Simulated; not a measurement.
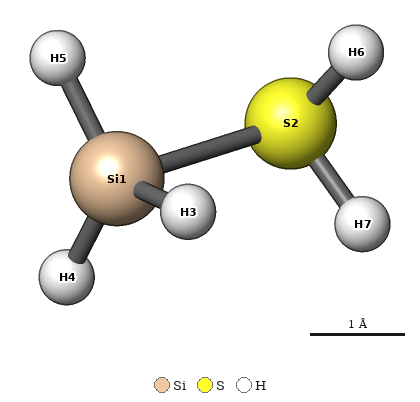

Figure 1. The structure (ball-and-stick view, seen at a tilt; atoms are numbered from 1 in the order of the input).

# SiH₅S (charge +1): single-point calculation

The run: single-point calculation of SiH₅S, charge +1, SMILES [SiH3][SH2+]. Method and program: RHF-CCSD(T), frozen core/def2-TZVPP.

The geometry is a randomly displaced structure. Figures and captions count atoms from 1; the log counts them from 0 in places.

The program's output
```
Functional definition: HF
  name "HF"
  cite "Fock, Z. Phys. 61, 126 (1930) doi:10.1007/BF01340294"
  parent pbe
  exchange = exact_x
  correlation = 0
853 factors; integrals over basis functions are off by at most 1.2e-3 eV
mean field evaluation 1: about -18751.0077 eV, gradient 1.7e1 eV
mean field evaluation 2: about -18751.1424 eV, gradient 1.7e1 eV
mean field evaluation 4: about -18752.3863 eV, gradient 2.1e0 eV
mean field evaluation 8: about -18752.4072 eV, gradient 9.9e-2 eV
mean field evaluation 16: about -18752.1117 eV, gradient 5.9e0 eV
mean field -18752.40723120 eV, -689.1382549085 hartree, gradient 1.8e-6 eV, S^2 0.000000; 0 other end points of the search recorded, 0 dependent functions left out
10 core orbitals not correlated: weight in the atoms' cores, before any rotation towards them, 1.000 or more for the frozen orbitals, at most 0.000 for the correlated occupied ones
reference -18752.40723120 eV, -689.1382549085 hartree; 7, 7 occupied and 137, 137 virtual orbitals, 853 factors
second order -8.30913806 eV of doubles, -0.00000000 eV of singles
cycle   1  -9.20810738 eV  change   -9.0e-1 eV  update   6.8e-2
cycle   2  -9.53949123 eV  change   -3.3e-1 eV  update   2.2e-2
cycle   3  -9.55683445 eV  change   -1.7e-2 eV  update   6.0e-3
cycle   4  -9.55418166 eV  change    2.7e-3 eV  update   2.0e-3
cycle   5  -9.55353695 eV  change    6.4e-4 eV  update   6.6e-4
cycle   6  -9.55345452 eV  change    8.2e-5 eV  update   2.2e-4
cycle   7  -9.55349167 eV  change   -3.7e-5 eV  update   6.8e-5
cycle   8  -9.55350412 eV  change   -1.2e-5 eV  update   2.4e-5
cycle   9  -9.55350046 eV  change    3.7e-6 eV  update   7.4e-6
```

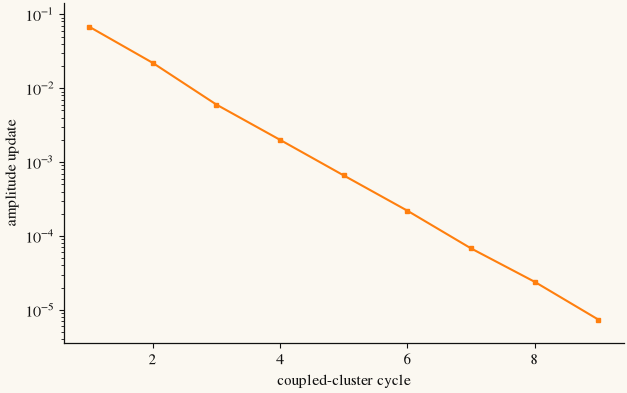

Figure 2. Convergence of the coupled-cluster equations: amplitude update against the coupled-cluster cycle. The residual falls at every step.

```
perturbative correction -0.32685595 eV, -0.0120117346 hartree
the calculation of the forces begins
Total energy: -18762.28758761 eV, -689.5013513094 hartree
Atom 0 at    -0.845200    -0.433900    -0.441300 Å, force     0.990533     0.300631     0.910978 eV/Å
Atom 1 at     1.022000     0.942300     0.117900 Å, force    -0.447781     0.271000    -0.843507 eV/Å
Atom 2 at    -0.746500    -1.347600     0.686400 Å, force    -0.164712    -0.334817     0.022721 eV/Å
Atom 3 at    -0.391900    -0.873300    -1.731300 Å, force     0.058223    -0.224335    -0.564836 eV/Å
Atom 4 at    -1.861500     0.572700    -0.336600 Å, force    -0.534619     0.398016    -0.106396 eV/Å
Atom 5 at     0.801600     1.139000     1.410600 Å, force    -0.162569    -0.012165     0.502876 eV/Å
Atom 6 at     1.953500     0.014900     0.304200 Å, force     0.260925    -0.398330     0.078164 eV/Å
Dipole moment:     0.049159    -0.136898     0.173480 e Å
```

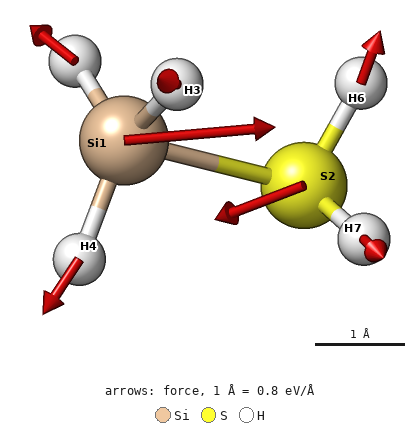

Figure 3. Forces on the atoms as red arrows (ball-and-stick view, seen at a tilt; atoms are numbered from 1 in the order of the input). The largest act on Si1 (1.38 eV/Å); S2 (0.99 eV/Å); H5 (0.67 eV/Å); H4 (0.61 eV/Å), among others. The geometry is not a stationary point of this energy.

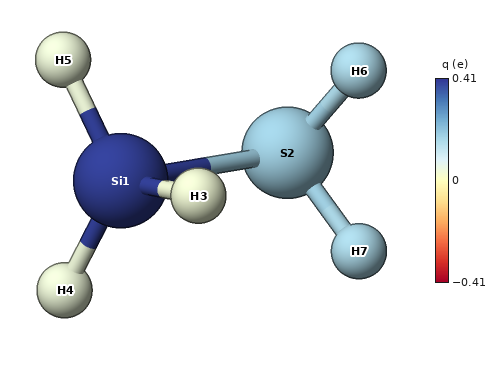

Figure 4. Mulliken charges, as the colour of each atom (ball-and-stick view, seen at a tilt; atoms are numbered from 1 in the order of the input). By element: Si +0.39, S +0.17 and H +0.03 to +0.16 e.

The run was set up as follows.

The input
```yaml
crystal:
  periodic: [false, false, false]
  atoms:
    - {symbol: Si, position_ang: [-0.845200, -0.433900, -0.441300]}
    - {symbol: S, position_ang: [1.022000, 0.942300, 0.117900]}
    - {symbol: H, position_ang: [-0.746500, -1.347600, 0.686400]}
    - {symbol: H, position_ang: [-0.391900, -0.873300, -1.731300]}
    - {symbol: H, position_ang: [-1.861500, 0.572700, -0.336600]}
    - {symbol: H, position_ang: [0.801600, 1.139000, 1.410600]}
    - {symbol: H, position_ang: [1.953500, 0.014900, 0.304200]}
basis:
  gaussian: {orbitals: def2-TZVPP}
total_charge: 1
correlation: {method: ccsd_t}
output: {forces: true}
```

Summary

- outcome: converged
- total energy: −18762.2876 eV
- mean-field energy: −18752.4072 eV
- CCSD correlation: −9.5535 eV
- (T) correction: −0.3269 eV
- T1 diagnostic: 0.011
- SCF solution under orbital rotations: stable
- largest force (length of the vector): 1.379 eV/Å
- hardware: 4 CPU threads, shared host
- wall time: 21 s (CPU time 81 s)
- peak memory: 1.8 GiB
